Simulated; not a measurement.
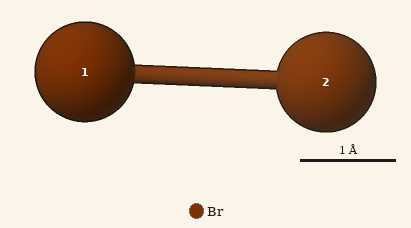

*The structure (ball-and-stick view, seen at a tilt; atoms are numbered from 1 in the order of the input).*

Bond lengths as drawn: Br–Br 2.56 Å.

Single-point calculation of Br2

- system: Br2
- method: RKS wB97M-V/def2-TZVPPD

The input adds 1 ghost centres (basis functions without nuclei or electrons, not drawn) at the places of a partner molecule, so the energy is that in the basis of the pair. The geometry: rigid move from PBE0-D4/def2-TZVPD.

## Input
```yaml
crystal:
  periodic: [false, false, false]
  atoms:
    - {symbol: Br, position_ang: [2.158614, -0.185942, 4.429388]}
    - {symbol: Br, position_ang: [1.038248, -0.089436, 2.130436]}
basis:
  gaussian:
    orbitals: "def2-TZVPPD.json"
    ghost_atoms:
      - {symbol: Cl, position_ang: [-1.079307, 0.092972, -2.214693]}
hamiltonian: {xc: {name: wB97M-V}}
```

Machine: 4 threads of Arm Neoverse N1, 23 GiB of memory available, shared host.

Run as:
```bash
dft run in.yaml --threads 4 --pin off --events-out ev --progress --plain --max-ram 9574MiB
```

## Output
```
Functional definition: wB97M-V
  name "wB97M-V"
  cite "Mardirossian & Head-Gordon, J. Chem. Phys. 144, 214110 (2016) doi:10.1063/1.4952647"
  cite "Becke, J. Chem. Phys. 107, 8554 (1997) doi:10.1063/1.475007"
  cite "Vydrov & Van Voorhis, J. Chem. Phys. 133, 244103 (2010) doi:10.1063/1.3521275"
  # Of w^i u^j: cxij and so on, Table III.
  parameter omega = 0.3/bohr
  parameter cx = 0.15
  parameter cx01 = 1.007
  parameter cx10 = 0.259
  parameter css00 = 0.443
  parameter css04 = -1.437
  parameter css10 = -4.535
  parameter css20 = -3.390
  parameter css43 = 4.278
  parameter cos00 = 1.000
  parameter cos10 = 1.358
  parameter cos20 = 2.924
  parameter cos21 = -8.812
  parameter cos60 = -1.390
  parameter cos61 = 9.142
  parameter b = 6.0
  parameter c = 0.01
  gx(w, u) = 1 - cx + cx01*u + cx10*w
  gss(w, u) = css00 + css04*u^4 + css10*w + css20*w^2 + css43*w^4*u^3
  gos(w, u) = cos00 + cos10*w + (cos20 + cos21*u)*w^2 + (cos60 + cos61*u)*w^6
  exchange = spin_sum(e_x_unif_sr(omega)*gx(b97_w, b97_u_x)) + cx*exact_x_sr(omega) + exact_x_lr(omega)
  correlation = spin_sum(e_c_pw_mod_same_spin*gss(b97_w, b97_u_same))
      + integral(e_c_pw_mod_opposite_spin*gos(b97_w_opposite, b97_u_opposite)) + vv10(b, c)
1221 factors; their error is unknown
201 factors; integrals over basis functions are off by at most 1.4e-4 eV
mean field evaluation 1: about -140083.5763 eV, gradient 1.1e1 eV
mean field evaluation 2: about -140083.7388 eV, gradient 6.5e0 eV
mean field evaluation 4: about -140083.7955 eV, gradient 1.2e-1 eV
mean field evaluation 8: about -140084.1744 eV, gradient 5.0e-2 eV
mean field evaluation 16: about -140084.1744 eV, gradient 5.4e-6 eV
mean field -140084.17443604 eV, -5147.9984580606 hartree, gradient 5.4e-6 eV, S^2 0.000000; 0 other end points of the search recorded, 0 dependent functions left out
reference -140084.17449331 eV, -5147.9984601655 hartree; 35, 35 occupied and 130, 130 virtual orbitals, 1221 factors
Total energy: -140084.17449331 eV, -5147.9984601655 hartree
```

## Summary

| quantity | value |
| --- | --- |
| outcome | converged |
| total energy | −140084.1745 eV |
| SCF solution under orbital rotations | stable |
| wall time | 8.5 s (CPU time 31 s) |
| peak memory | 0.43 GiB |
